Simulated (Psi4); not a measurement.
# HBr (SMILES Br) at M06-L/cc-pVTZ

What is the vertical singlet–triplet gap of HBr at M06-L/cc-pVTZ? 

Program for the calculation: Psi4 1.11.

3 further runs of the same task are left out: 2 that didn't finish, 1 set aside as unsound or not needed.

**Measured values to compare with.**

From NIST CCCBDB, for the gas: dipole moment 0.83 D.

How close the calculation comes is told below.

**1. The system as given**

HBr has 2 atoms, charge 0, and is taken as a singlet. As SMILES, `Br`. The coordinates come from a PBE0-D4/def2-TZVP relaxation.

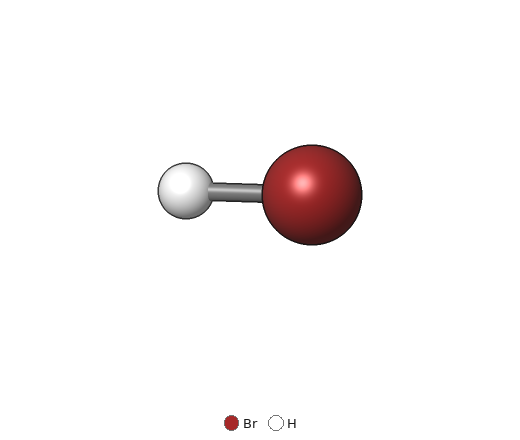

Viewed from a chosen angle; bromine red, hydrogen white.

**2. The energy at M06-L/cc-pVTZ**

Input file brh.json:

```json
{
 "schema_name": "qcschema_input",
 "schema_version": 1,
 "molecule": {
  "schema_name": "qcschema_molecule",
  "schema_version": 2,
  "symbols": ["Br", "H"],
  "geometry": [-1.13992059, 0.41188471, -0.57646095, 1.13992059, -0.41188471, 0.57646095],
  "molecular_charge": 0,
  "molecular_multiplicity": 1,
  "fix_symmetry": "c1",
  "fix_com": true,
  "fix_orientation": true
 },
 "driver": "energy",
 "model": {
  "method": "m06-l",
  "basis": "cc-pVTZ"
 },
 "keywords": {
  "reference": "rks",
  "puream": true,
  "e_convergence": 1e-09,
  "d_convergence": 1e-08,
  "scf_type": "pk",
  "dft_radial_points": 99,
  "dft_spherical_points": 590
 }
}
```

Command:

```sh
$ psi4 --qcschema brh.json -n 1 --memory 2200MB
```

stdout:

```text
[...]
  Running in c1 symmetry.
[...]
  Nuclear repulsion =   13.038750043586015
[...]
  Multiplicity = 1
[...]
  Nalpha       = 18
  Nbeta        = 18
[...]
    Number of basis functions: 57
[...]
   @RKS iter   1: -2574.42644371241840   -1.18720e+00   2.12843e-02 ADIIS/DIIS
[...]
   @RKS iter  10: -2574.70765295816045    9.09495e-13   1.64350e-09 DIIS
[...]
    Orbital Energies [Eh]
    ---------------------
    Doubly Occupied:
       1A   -482.142450     2A    -62.399103     3A    -56.104880
       4A    -56.101071     5A    -56.101071     6A     -8.711010
       7A     -6.484244     8A     -6.470654     9A     -6.470654
      10A     -2.556507    11A     -2.553167    12A     -2.553167
      13A     -2.542985    14A     -2.542985    15A     -0.751112
      16A     -0.415850    17A     -0.278698    18A     -0.278698
[...]
  @RKS Final Energy: -2574.70765295816045
   => Energetics <=
    Nuclear Repulsion Energy =             13.0387500435860151
    One-Electron Energy =               -3608.8206487734241819
    Two-Electron Energy =                1112.6865712079611512
    DFT Exchange-Correlation Energy =     -91.6123254362833279
    Empirical Dispersion Energy =           0.0000000000000000
    VV10 Nonlocal Energy =                  0.0000000000000000
    Total Energy =                      -2574.7076529581604518
[...]
 Multipole Moments:
 ------------------------------------------------------------------------------------
     Multipole            Electronic (a.u.)      Nuclear  (a.u.)        Total (a.u.)
 ------------------------------------------------------------------------------------
 L = 1.  Multiply by 2.5417464519 to convert [e a0] to [Debye]
 Dipole X            :         39.0546699          -38.7573001            0.2973698
 Dipole Y            :        -14.1115280           14.0040801           -0.1074479
 Dipole Z            :         19.7500530          -19.5996723            0.1503807
 Magnitude           :                                                    0.3501260
[...]
```

The result, in JSON:

```text
{
 "driver": "energy",
 "model": {
  "method": "m06-l",
  "basis": "cc-pVTZ"
 },
 "success": true,
 "return_result": -2574.7076529581605,
 "properties": {
  "calcinfo_nbasis": 57,
  "calcinfo_nmo": 57,
  "calcinfo_nalpha": 18,
  "calcinfo_nbeta": 18,
  "calcinfo_natom": 2,
  "nuclear_repulsion_energy": 13.038750043586015,
  "return_energy": -2574.7076529581605,
  "scf_one_electron_energy": -3608.820648773424,
  "scf_two_electron_energy": 1112.6865712079612,
  "scf_xc_energy": -91.61232543628333,
  "scf_dipole_moment": [0.2973698266189686, -0.10744790985811647, 0.15038073200710755],
  "scf_total_energy": -2574.7076529581605,
  "scf_iterations": 10
 }
}
```

It took 31 s on 1 thread of Intel Xeon at 2.70GHz, shared host; peak memory 1.5 GiB.

**3. The triplet, same level**

Input file brh.xyz:

```xyz
2
BrH
Br    -0.603220     0.217960    -0.305050
H      0.603220    -0.217960     0.305050
```

Input file brh.py:

```python
import psi4

psi4.set_memory(2200000000)
psi4.set_num_threads(1)
psi4.core.set_output_file('output.dat', False)

with open('brh.xyz') as f:
    atoms = ''.join(f.readlines()[2:])
m = psi4.geometry('0 3\n' + atoms + 'symmetry c1')

options = {'basis': 'cc-pVTZ', 'reference': 'uks', 'puream': True, 'e_convergence': 1e-09, 'd_convergence': 1e-08, 'scf_type': 'pk', 'dft_radial_points': 99, 'dft_spherical_points': 590, 'maxiter': 100}
psi4.set_options(options)

result, w = psi4.energy("m06-l", return_wfn=True)
psi4.oeprop(w, "QUADRUPOLE", "LOWDIN_CHARGES", "DIPOLE", title="M06-L")
print(f'total energy {result:.8f} hartree = {result * 27.211386:.5f} eV')
```

Command:

```sh
$ python brh.py
```

output.dat:

```text
[...]
  Running in c1 symmetry.
[...]
  Nuclear repulsion =   13.038750007487819
[...]
  Multiplicity = 3
[...]
  Nalpha       = 19
  Nbeta        = 17
[...]
    Number of basis functions: 57
[...]
   @UKS iter   1: -2574.25647836730559   -1.01723e+00   1.97396e-02 DIIS/ADIIS
[...]
   @UKS iter  11: -2574.47459117094331   -1.81899e-12   8.41850e-09 DIIS
[...]
   @S^2 Observed:                2.005419593E+00
[...]
    Orbital Energies [Eh]
    ---------------------
    Alpha Occupied:
       1A   -482.217021     2A    -62.471306     3A    -56.179743
       4A    -56.174864     5A    -56.172467     6A     -8.783946
       7A     -6.560007     8A     -6.546720     9A     -6.538983
      10A     -2.632801    11A     -2.631028    12A     -2.625102
      13A     -2.615169    14A     -2.614354    15A     -0.829670
      16A     -0.453257    17A     -0.390740    18A     -0.339015
      19A     -0.069119
    Alpha Virtual:
      20A      0.161036    21A      0.216615    22A      0.240190
      23A      0.256590    24A      0.259628    25A      0.268789
[...]
  @UKS Final Energy: -2574.47459117094331
   => Energetics <=
    Nuclear Repulsion Energy =             13.0387500074878186
    One-Electron Energy =               -3606.2479068883203581
    Two-Electron Energy =                1110.3400758719330952
    DFT Exchange-Correlation Energy =     -91.6055101620441690
    Empirical Dispersion Energy =           0.0000000000000000
    VV10 Nonlocal Energy =                  0.0000000000000000
    Total Energy =                      -2574.4745911709433130
[...]
 Multipole Moments:
 ------------------------------------------------------------------------------------
     Multipole            Electronic (a.u.)      Nuclear  (a.u.)        Total (a.u.)
 ------------------------------------------------------------------------------------
 L = 1.  Multiply by 2.5417464519 to convert [e a0] to [Debye]
 Dipole X            :          0.0000000            0.0000000            0.0000000
 Dipole Y            :         -0.0000000           -0.0000000           -0.0000000
 Dipole Z            :         -1.9887197            1.4657917           -0.5229279
 Magnitude           :                                                    0.5229279
 L = 2.  Multiply by 1.3450342976 to convert [e a0^2] to [Debye ang]
 Quadrupole XX       :        -14.6490836            0.0000000          -14.6490836
 Quadrupole XY       :          0.2055573           -0.0000000            0.2055573
[...]
```

Standard output:

```text
total energy -2574.47459117 hartree = -70055.02185 eV
```

It took 28 s on 1 thread of Intel Xeon at 2.70GHz, shared host; peak memory 1.5 GiB.

**4. Summary of results**

At M06-L/cc-pVTZ:

```
                                        quantity           value
                           singlet: total energy  -2574.70765 Eh
                          singlet: dipole moment          0.89 D
                            singlet: HOMO energy        -7.58 eV
                            singlet: LUMO energy        -0.47 eV
                          singlet: HOMO–LUMO gap         7.11 eV
                           triplet: total energy  -2574.47459 Eh
                          triplet: dipole moment          1.33 D
     triplet: HOMO energy (highest over α and β)        -1.88 eV
                                   triplet: ⟨S²⟩           2.005
vertical energy of the triplet above the singlet        6.342 eV
```

What this shows: At this shape the triplet lies 6.34 eV (612 kJ/mol) above the singlet. At M06-L/cc-pVTZ: The measured dipole moment is 0.83 D (NIST CCCBDB); the computed value is 0.06 D (7 %) too high.
